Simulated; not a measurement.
Geometry relaxation of Hf2Sb (part 1 of 2)

- system: Hf2Sb (P4₂/mnm, 6 atoms in the cell)
- method: DFT r2SCAN, scalar-relativistic, plane waves, PAW, no spin polarisation

The structure was made by swapping elements on the sites of another compound; it need not be a known phase. It belongs to a series of runs on one base structure; here: N -> Sb on all its sites, cell and atoms relaxed. Figures and captions count atoms from 1; the log counts them from 0 in places.

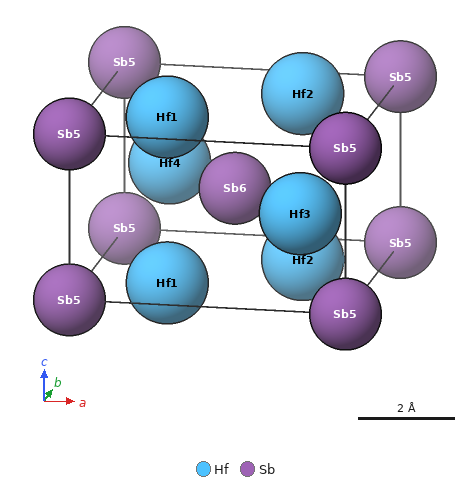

Fig. 1: The structure as given in the input (spheres-only view of the cell of the calculation, seen slightly off an axis; atoms are numbered from 1 in the order of the input). An atom can appear more than once, as a periodic image.

## Key numbers

| quantity | value |
| --- | --- |
| outcome | converged |
| space group (tolerance 0.01 Å) | P4₂/mnm (136) |
| electrons treated | 134 |
| free energy | −75927.5800 eV |
| Fermi energy | 14.239 eV |
| gap on the k-point mesh | none (metallic) |
| pressure | −0.01 GPa |
| final volume | 165.74 Å³ |
| largest force (length of the vector) at the end | 0.001 eV/Å |
| final cell | a = 6.428 Å, b = 6.428 Å, c = 4.011 Å, α = 90.00°, β = 90.00°, γ = 90.00° |
| hardware | 2 threads of Arm Neoverse V2, 24 GiB of memory available, shared host |
| wall time | 2 min (CPU time 4 min) |
| peak memory | 0.91 GiB |

Spin–orbit coupling is left out, which matters for Hf.

## Input
```yaml
crystal:
  lattice:
    - [5.9015526659, 0.0, 0.0]
    - [0.0, 5.9015526659, 0.0]
    - [0.0, 0.0, 3.6017997165]
  atoms:
    - { symbol: Hf, position: [0.2954865866, 0.2954865866, 0.0] }
    - { symbol: Hf, position: [0.7045134134, 0.7045134134, 0.0] }
    - { symbol: Hf, position: [0.7954865866, 0.2045134134, 0.5] }
    - { symbol: Hf, position: [0.2045134134, 0.7954865866, 0.5] }
    - { symbol: Sb, position: [0.0, 0.0, 0.0] }
    - { symbol: Sb, position: [0.5, 0.5, 0.5] }
basis:
  ecutwfc: 500
kpoints:
  mp_grid: { grid: [4, 4, 6] }
hamiltonian:
  xc: r2scan
scf:
  occupations: { method: gaussian, width: 0.1 }
output:
  forces: true
  stress: true
  eigenvalues: true
relax:
  adjacent_minimum: "off"
  f_tol: 0.05
  max_steps: 60
  cell: { stress_tol: 0.5 }
```

Launched with:
```bash
dft run input.yaml --threads 2 --pin off --max-ram 5120MiB --backend cpu --events-out ev --progress --plain --runs-dir out
```

## The program's output
```
Engine: dft, aarch64-unknown-linux-gnu
Pseudopotentials: kind: paw
Pseudopotential: Hf, paw, valence charge 26, recommended cutoff 500 eV (meta_gga), Hf.paw
Pseudopotential: Sb, paw, valence charge 15, recommended cutoff 500 eV (meta_gga), Sb.paw
Functional definition: r2SCAN
  parameter k0 = 0.174
  parameter k1 = 0.065
  parameter a1 = 4.9479
  exchange = r2scan_x(k0 = k0, k1 = k1, a1 = a1)
  correlation = r2scan_c
Crystal: 6 atoms, lattice volume = 125.445 Å³
Basis set: ecut = 500 eV, 3185 PW (Γ), exchange–correlation on 180×180×108 points (64 copies of the dense FFT grid, shifted against one another)
Bands: 81, of which v1, the nominal top of the filled ones, is band 67 counted from 1 (66 counted from 0)
Symmetry: 16 space group operations
Space group: P42/mnm (ITA 136), of the structure as read, at distance tolerance 5.0e-5 Å
k-points: 24 of 96
Non-local potential: Hf, projectors of the file, l = 0: 3, l = 1: 2, l = 2: 2, l = 3: 3
Non-local potential: Sb, projectors of the file, l = 0: 2, l = 1: 2, l = 2: 2, l = 3: 2
PAW form: soft (Blöchl's): semilocal exchange-correlation on the pseudo side does not see the compensation charge
PAW frozen core: Hf, regenerated for the run's functional (the file was generated under x = pbe(κ = 0.804, μ = 0.2195149727645171), c = pbe(β = 0.06672455060314922))
PAW frozen core: Sb, regenerated for the run's functional (the file was generated under x = pbe(κ = 0.804, μ = 0.2195149727645171), c = pbe(β = 0.06672455060314922))
PAW one-centre angular grid: Hf, 974 points (default); XC on 160 Gauss nodes
PAW one-centre angular grid: Sb, 590 points (default); XC on 160 Gauss nodes
Initial density: superposition of atomic densities (neutral atoms: chi_scale 0, normalization atom), corrected by the library's trained network
Initial wavefunctions: pseudopotential atomic-orbital guess
Functional: x = r2scan, c = r2scan; τ floored in thin density (d = 2e-4 eV/Å³)
SCF iter   1: F=—  HF=-75922.737402 eV  |F-HF|=—  |Δ(HF+E_count)|=         —  Δρ=9.39e-3  dr2=8.68e-2  dr2_τ=1.51e-1  ethr=1.77e-3  ⟨swp⟩=5.8  Hψ=6555  notcnv=0  defer=17
preconditioner: auto → Resta (q_TF=auto, 2.758 Å⁻¹)  ε∞=4.3  [insulator: Δε(μ)=0.155 eV  Ē_g=20.554 eV  σ=0.100 eV  W_gap=0.64  n_scr=46 (ndim 8)  ℏωp=37.2 eV  f_vac=0.000  D(μ)=1.12/eV (n_scr^D=4)  ε∞_Penn≈4.3]
SCF iter   2: F=—  HF=-75922.916211 eV  |F-HF|=—  |Δ(HF+E_count)|=   1.79e-1  Δρ=4.28e-3  dr2=2.22e-2  dr2_τ=4.36e-3  ethr=6.48e-5  ⟨swp⟩=2.0  Hψ=4049  notcnv=0  defer=151
SCF iter   3: F=—  HF=-75922.910277 eV  |F-HF|=—  |Δ(HF+E_count)|=   5.93e-3  Δρ=3.41e-3  dr2=1.38e-2  dr2_τ=3.20e-4  ethr=1.66e-5  ⟨swp⟩=2.2  Hψ=3092  notcnv=0  defer=151
SCF iter   4: F=—  HF=-75922.913560 eV  |F-HF|=—  |Δ(HF+E_count)|=   3.28e-3  Δρ=4.12e-4  dr2=2.19e-4  dr2_τ=6.16e-5  ethr=1.03e-5  ⟨swp⟩=2.0  Hψ=3126  notcnv=0  defer=151
SCF iter   5: F=—  HF=-75922.913671 eV  |F-HF|=—  |Δ(HF+E_count)|=   1.11e-4  Δρ=1.41e-4  dr2=1.97e-5  dr2_τ=3.10e-6  ethr=1.63e-7  ⟨swp⟩=2.0  Hψ=3340  notcnv=0  defer=151
SCF iter   6: F=—  HF=-75922.913684 eV  |F-HF|=—  |Δ(HF+E_count)|=   1.33e-5  Δρ=2.23e-5  dr2=4.25e-7  dr2_τ=4.17e-8  ethr=1.47e-8  ⟨swp⟩=2.0  Hψ=3207  notcnv=0  defer=151
SCF iter   7: F=-75922.913684 eV  HF=-75922.913684 eV  |F-HF|=1.09e-8  |Δ(HF+E_count)|=   2.95e-7  Δρ=9.14e-6  dr2=7.29e-8  dr2_τ=4.46e-9  ethr=7.46e-11  ⟨swp⟩=10.5  Hψ=10308  notcnv=0
SCF 1 converged in 7 iterations: F = -75922.913684 eV  dr2 = 7.29e-8
  greatest PAW one-centre occupation: 0.998 electrons in one spin orbital (limit 2), on the Hf atom at site 1 (counted from 0), in its partial waves of l = 3
relax step   1: F+E_penalty+E_count = -75922.91368438 eV  Δ(F+E_penalty+E_count) = +0.000e0 eV  max|allowed force component| = 8.178e-1 eV/Å  Δτ_max = 0.0000 Å  P = +46.665 GPa  Ω = 125.445 Å³  (7 SCF iters, dr2 threshold 1.00e-7 eV, accepted)
Crystal: 6 atoms, lattice volume = 143.398 Å³
Basis set: ecut = 500 eV, 3621 PW (Γ), exchange–correlation on 180×180×108 points (64 copies of the dense FFT grid, shifted against one another)
Initial density: handed on by an earlier stage of this run
Initial wavefunctions: those handed on with the density
iter 1 solved again at ethr=1.16e-4 eV; its pass at ethr=3.10e-3 eV (dr2=1.55e-1 eV) is discarded
SCF iter   1: F=—  HF=-75924.763770 eV  |F-HF|=—  |Δ(HF+E_count)|=         —  Δρ=8.86e-3  dr2=1.57e-1  dr2_τ=1.69e0  ethr=1.16e-4  ⟨swp⟩=2.2  Hψ=11564  notcnv=0
preconditioner: auto → Kerker (q_TF=auto, 2.698 Å⁻¹)  [metal: Δε(μ)=0.094 eV  Ē_g=20.180 eV  σ=0.100 eV  W_gap=0.43  n_scr=46 (ndim 8)  ℏωp=34.8 eV  f_vac=0.000  D(μ)=2.10/eV (n_scr^D=8)]
SCF iter   2: F=—  HF=-75926.453014 eV  |F-HF|=—  |Δ(HF+E_count)|=    1.69e0  Δρ=4.64e-3  dr2=5.05e-2  dr2_τ=1.57e-3  ethr=1.16e-4  ⟨swp⟩=2.0  Hψ=3888  notcnv=0
SCF iter   3: F=—  HF=-75926.445965 eV  |F-HF|=—  |Δ(HF+E_count)|=   7.05e-3  Δρ=1.65e-3  dr2=8.49e-3  dr2_τ=7.88e-4  ethr=3.77e-5  ⟨swp⟩=2.0  Hψ=2403  notcnv=0
SCF iter   4: F=—  HF=-75926.445010 eV  |F-HF|=—  |Δ(HF+E_count)|=   9.54e-4  Δρ=6.56e-4  dr2=1.73e-3  dr2_τ=5.09e-5  ethr=6.33e-6  ⟨swp⟩=2.0  Hψ=3128  notcnv=0
SCF iter   5: F=—  HF=-75926.444769 eV  |F-HF|=—  |Δ(HF+E_count)|=   2.41e-4  Δρ=7.99e-4  dr2=1.43e-3  dr2_τ=1.34e-4  ethr=1.29e-6  ⟨swp⟩=2.0  Hψ=3557  notcnv=0
SCF iter   6: F=—  HF=-75926.444536 eV  |F-HF|=—  |Δ(HF+E_count)|=   2.32e-4  Δρ=2.53e-4  dr2=1.81e-4  dr2_τ=2.67e-6  ethr=1.06e-6  ⟨swp⟩=2.5  Hψ=3110  notcnv=0
SCF iter   7: F=—  HF=-75926.444483 eV  |F-HF|=—  |Δ(HF+E_count)|=   5.32e-5  Δρ=8.93e-5  dr2=1.76e-5  dr2_τ=4.15e-7  ethr=1.35e-7  ⟨swp⟩=2.0  Hψ=3557  notcnv=0
SCF iter   8: F=—  HF=-75926.444481 eV  |F-HF|=—  |Δ(HF+E_count)|=   2.20e-6  Δρ=3.69e-5  dr2=2.08e-6  dr2_τ=8.57e-8  ethr=1.32e-8  ⟨swp⟩=2.0  Hψ=3556  notcnv=0
SCF iter   9: F=-75926.444482 eV  HF=-75926.444482 eV  |F-HF|=2.23e-8  |Δ(HF+E_count)|=   4.63e-7  Δρ=1.20e-5  dr2=2.55e-7  dr2_τ=1.81e-8  ethr=4.48e-10  ⟨swp⟩=7.2  Hψ=10070  notcnv=0
SCF 2 converged in 9 iterations: F = -75926.444482 eV  dr2 = 2.55e-7
relax step   2: F+E_penalty+E_count = -75926.44448154 eV  Δ(F+E_penalty+E_count) = -3.531e0 eV  max|allowed force component| = 4.705e-2 eV/Å  Δτ_max = 0.0233 Å  P = +18.314 GPa  Ω = 143.398 Å³  energy of the carried Pulay correction = -2.670e-3 eV  (9 SCF iters, dr2 threshold 6.00e-7 eV, accepted)
Crystal: 6 atoms, lattice volume = 158.067 Å³
Basis set: ecut = 500 eV, 4059 PW (Γ), exchange–correlation on 180×180×108 points (64 copies of the dense FFT grid, shifted against one another)
iter 1 solved again at ethr=4.11e-5 eV; its pass at ethr=3.10e-3 eV (dr2=5.51e-2 eV) is discarded
SCF iter   1: F=—  HF=-75926.559650 eV  |F-HF|=—  |Δ(HF+E_count)|=         —  Δρ=5.38e-3  dr2=5.64e-2  dr2_τ=8.13e-1  ethr=4.11e-5  ⟨swp⟩=2.5  Hψ=11791  notcnv=0
preconditioner: auto → Resta (q_TF=auto, 2.654 Å⁻¹)  ε∞=3.8  [insulator: Δε(μ)=0.124 eV  Ē_g=19.979 eV  σ=0.100 eV  W_gap=0.62  n_scr=46 (ndim 8)  ℏωp=33.2 eV  f_vac=0.000  D(μ)=2.06/eV (n_scr^D=8)  ε∞_Penn≈3.8]
SCF iter   2: F=—  HF=-75927.459743 eV  |F-HF|=—  |Δ(HF+E_count)|=   9.00e-1  Δρ=2.29e-3  dr2=9.25e-3  dr2_τ=7.08e-4  ethr=4.11e-5  ⟨swp⟩=2.0  Hψ=3888  notcnv=0
SCF iter   3: F=—  HF=-75927.460376 eV  |F-HF|=—  |Δ(HF+E_count)|=   6.33e-4  Δρ=7.77e-4  dr2=1.13e-3  dr2_τ=5.87e-5  ethr=6.91e-6  ⟨swp⟩=2.0  Hψ=3410  notcnv=0
SCF iter   4: F=—  HF=-75927.460541 eV  |F-HF|=—  |Δ(HF+E_count)|=   1.65e-4  Δρ=2.13e-4  dr2=7.77e-5  dr2_τ=9.59e-6  ethr=8.43e-7  ⟨swp⟩=2.0  Hψ=3497  notcnv=0
SCF iter   5: F=—  HF=-75927.460573 eV  |F-HF|=—  |Δ(HF+E_count)|=   3.22e-5  Δρ=6.67e-5  dr2=7.81e-6  dr2_τ=1.86e-6  ethr=5.80e-8  ⟨swp⟩=3.2  Hψ=5073  notcnv=0
SCF iter   6: F=—  HF=-75927.460565 eV  |F-HF|=—  |Δ(HF+E_count)|=   8.09e-6  Δρ=3.53e-5  dr2=1.05e-6  dr2_τ=9.47e-8  ethr=5.83e-9  ⟨swp⟩=3.0  Hψ=4598  notcnv=0
SCF iter   7: F=-75927.460565 eV  HF=-75927.460565 eV  |F-HF|=1.11e-7  |Δ(HF+E_count)|=   5.67e-8  Δρ=9.07e-6  dr2=9.77e-8  dr2_τ=6.26e-9  ethr=4.48e-10  ⟨swp⟩=7.9  Hψ=10304  notcnv=0
SCF 3 converged in 7 iterations: F = -75927.460565 eV  dr2 = 9.77e-8
  greatest PAW one-centre occupation: 0.998 electrons in one spin orbital (limit 2), on the Hf atom at site 3 (counted from 0), in its partial waves of l = 3
relax step   3: F+E_penalty+E_count = -75927.46056487 eV  Δ(F+E_penalty+E_count) = -1.016e0 eV  max|allowed force component| = 2.250e-2 eV/Å  Δτ_max = 0.0152 Å  P = +4.891 GPa  Ω = 158.067 Å³  energy of the carried Pulay correction = -4.603e-3 eV  (7 SCF iters, dr2 threshold 6.00e-7 eV, accepted)
Crystal: 6 atoms, lattice volume = 164.178 Å³
Basis set: ecut = 500 eV, 4171 PW (Γ), exchange–correlation on 180×180×108 points (64 copies of the dense FFT grid, shifted against one another)
iter 1 solved again at ethr=5.63e-6 eV; its pass at ethr=3.10e-3 eV (dr2=7.54e-3 eV) is discarded
SCF iter   1: F=—  HF=-75927.427841 eV  |F-HF|=—  |Δ(HF+E_count)|=         —  Δρ=1.90e-3  dr2=7.95e-3  dr2_τ=1.11e-1  ethr=5.63e-6  ⟨swp⟩=2.2  Hψ=10435  notcnv=0
preconditioner: auto → Resta (q_TF=auto, 2.637 Å⁻¹)  ε∞=5.4  [insulator: Δε(μ)=0.123 eV  Ē_g=12.479 eV  σ=0.100 eV  W_gap=0.61  n_scr=46 (ndim 8)  ℏωp=26.2 eV  f_vac=0.000  D(μ)=2.22/eV (n_scr^D=8)  ε∞_Penn≈5.4]
SCF iter   2: F=—  HF=-75927.567733 eV  |F-HF|=—  |Δ(HF+E_count)|=   1.40e-1  Δρ=8.70e-4  dr2=1.34e-3  dr2_τ=1.28e-4  ethr=5.63e-6  ⟨swp⟩=2.5  Hψ=3911  notcnv=0
SCF iter   3: F=—  HF=-75927.567880 eV  |F-HF|=—  |Δ(HF+E_count)|=   1.47e-4  Δρ=3.23e-4  dr2=2.18e-4  dr2_τ=8.05e-6  ethr=9.98e-7  ⟨swp⟩=2.0  Hψ=3533  notcnv=0
SCF iter   4: F=—  HF=-75927.567890 eV  |F-HF|=—  |Δ(HF+E_count)|=   1.01e-5  Δρ=1.18e-4  dr2=2.67e-5  dr2_τ=4.72e-6  ethr=1.63e-7  ⟨swp⟩=2.0  Hψ=3544  notcnv=0
SCF iter   5: F=—  HF=-75927.567889 eV  |F-HF|=—  |Δ(HF+E_count)|=   1.42e-6  Δρ=4.08e-5  dr2=4.13e-6  dr2_τ=3.47e-7  ethr=1.99e-8  ⟨swp⟩=2.9  Hψ=4947  notcnv=0
SCF iter   6: F=-75927.567891 eV  HF=-75927.567890 eV  |F-HF|=8.93e-8  |Δ(HF+E_count)|=   1.53e-6  Δρ=1.35e-5  dr2=2.54e-7  dr2_τ=1.51e-8  ethr=4.48e-10  ⟨swp⟩=6.6  Hψ=12109  notcnv=0
SCF 4 converged in 6 iterations: F = -75927.567891 eV  dr2 = 2.54e-7
relax step   4: F+E_penalty+E_count = -75927.56789058 eV  Δ(F+E_penalty+E_count) = -1.073e-1 eV  max|allowed force component| = 1.144e-2 eV/Å  Δτ_max = 0.0044 Å  P = +0.886 GPa  Ω = 164.178 Å³  energy of the carried Pulay correction = -5.352e-3 eV  (6 SCF iters, dr2 threshold 6.00e-7 eV, accepted)
Crystal: 6 atoms, lattice volume = 165.743 Å³
Basis set: ecut = 500 eV, 4195 PW (Γ), exchange–correlation on 180×180×108 points (64 copies of the dense FFT grid, shifted against one another)
iter 1 solved again at ethr=4.01e-7 eV; its pass at ethr=3.10e-3 eV (dr2=5.37e-4 eV) is discarded
SCF iter   1: F=—  HF=-75927.562396 eV  |F-HF|=—  |Δ(HF+E_count)|=         —  Δρ=4.99e-4  dr2=5.08e-4  dr2_τ=7.85e-3  ethr=4.01e-7  ⟨swp⟩=3.0  Hψ=10083  notcnv=0
preconditioner: auto → Resta (q_TF=auto, 2.633 Å⁻¹)  ε∞=5.4  [insulator: Δε(μ)=0.119 eV  Ē_g=12.452 eV  σ=0.100 eV  W_gap=0.60  n_scr=46 (ndim 8)  ℏωp=26.1 eV  f_vac=0.000  D(μ)=2.26/eV (n_scr^D=10)  ε∞_Penn≈5.4]
SCF iter   2: F=—  HF=-75927.571950 eV  |F-HF|=—  |Δ(HF+E_count)|=   9.55e-3  Δρ=2.28e-4  dr2=8.05e-5  dr2_τ=9.01e-6  ethr=3.79e-7  ⟨swp⟩=2.6  Hψ=3601  notcnv=0
SCF iter   3: F=—  HF=-75927.571962 eV  |F-HF|=—  |Δ(HF+E_count)|=   1.20e-5  Δρ=8.73e-5  dr2=1.44e-5  dr2_τ=5.28e-7  ethr=6.01e-8  ⟨swp⟩=2.0  Hψ=3543  notcnv=0
SCF iter   4: F=—  HF=-75927.571964 eV  |F-HF|=—  |Δ(HF+E_count)|=   1.68e-6  Δρ=2.96e-5  dr2=1.57e-6  dr2_τ=3.18e-7  ethr=1.07e-8  ⟨swp⟩=2.0  Hψ=3520  notcnv=0
SCF iter   5: F=-75927.571964 eV  HF=-75927.571964 eV  |F-HF|=1.65e-8  |Δ(HF+E_count)|=   6.39e-8  Δρ=1.02e-5  dr2=2.40e-7  dr2_τ=1.88e-8  ethr=4.48e-10  ⟨swp⟩=8.2  Hψ=10460  notcnv=0
SCF 5 converged in 5 iterations: F = -75927.571964 eV  dr2 = 2.40e-7
relax step   5: F+E_penalty+E_count = -75927.57196374 eV  Δ(F+E_penalty+E_count) = -4.073e-3 eV  max|allowed force component| = 7.095e-4 eV/Å  Δτ_max = 0.0020 Å  P = -0.018 GPa  Ω = 165.743 Å³  energy of the carried Pulay correction = -5.538e-3 eV  (5 SCF iters, dr2 threshold 6.00e-7 eV, accepted)
Basis set: ecut = 500 eV, 4195 PW (Γ), exchange–correlation on 192×192×120 points (64 copies of the dense FFT grid, shifted against one another)
Initial wavefunctions: pseudopotential atomic-orbital guess (no wavefunctions were taken with the density)
iter 1 solved again at ethr=3.17e-7 eV; its pass at ethr=3.10e-3 eV (dr2=4.25e-4 eV) is discarded
SCF iter   1: F=—  HF=-75927.579881 eV  |F-HF|=—  |Δ(HF+E_count)|=         —  Δρ=2.28e-4  dr2=8.93e-6  dr2_τ=9.71e-5  ethr=3.17e-7  ⟨swp⟩=3.2  Hψ=11966  notcnv=0
preconditioner: auto → Resta (q_TF=auto, 2.633 Å⁻¹)  ε∞=5.4  [insulator: Δε(μ)=0.118 eV  Ē_g=12.446 eV  σ=0.100 eV  W_gap=0.59  n_scr=46 (ndim 8)  ℏωp=26.1 eV  f_vac=0.000  D(μ)=2.27/eV (n_scr^D=10)  ε∞_Penn≈5.4]
SCF iter   2: F=—  HF=-75927.580027 eV  |F-HF|=—  |Δ(HF+E_count)|=   1.46e-4  Δρ=1.24e-4  dr2=4.86e-6  dr2_τ=4.11e-6  ethr=6.66e-9  ⟨swp⟩=2.0  Hψ=3559  notcnv=0
SCF iter   3: F=—  HF=-75927.580035 eV  |F-HF|=—  |Δ(HF+E_count)|=   7.93e-6  Δρ=7.38e-5  dr2=1.23e-6  dr2_τ=1.66e-6  ethr=3.63e-9  ⟨swp⟩=2.0  Hψ=3452  notcnv=0
SCF iter   4: F=—  HF=-75927.580041 eV  |F-HF|=—  |Δ(HF+E_count)|=   5.65e-6  Δρ=1.92e-5  dr2=1.14e-7  dr2_τ=1.18e-7  ethr=9.17e-10  ⟨swp⟩=2.0  Hψ=3561  notcnv=0
SCF iter   5: F=-75927.580041 eV  HF=-75927.580041 eV  |F-HF|=8.63e-9  |Δ(HF+E_count)|=   4.57e-7  Δρ=2.82e-6  dr2=5.69e-9  dr2_τ=2.09e-9  ethr=4.48e-12  ⟨swp⟩=3.5  Hψ=8255  notcnv=0
SCF 6 converged in 5 iterations: F = -75927.580041 eV  dr2 = 5.69e-9
relax step   6: F+E_penalty+E_count = -75927.58004112 eV  Δ(F+E_penalty+E_count) = -8.077e-3 eV  max|allowed force component| = 6.925e-4 eV/Å  Δτ_max = 0.0000 Å  P = -0.009 GPa  Ω = 165.743 Å³  stress off target by 1.53e-2 GPa  SCF on the basis re-selected at this cell (its energy is not comparable with the rows above)  (5 SCF iters)
```

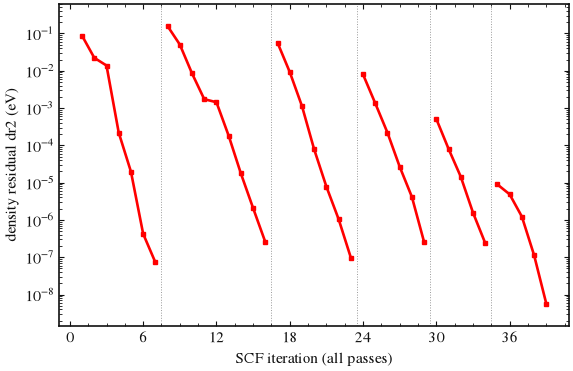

Fig. 2: Convergence of the self-consistent field: density residual dr2 against the SCF iteration. The dotted lines part the SCF passes of the relaxation: geometry steps, rejected trials and re-solves on a re-selected basis. The 6 passes take 5 to 9 iterations each, 39 in all.
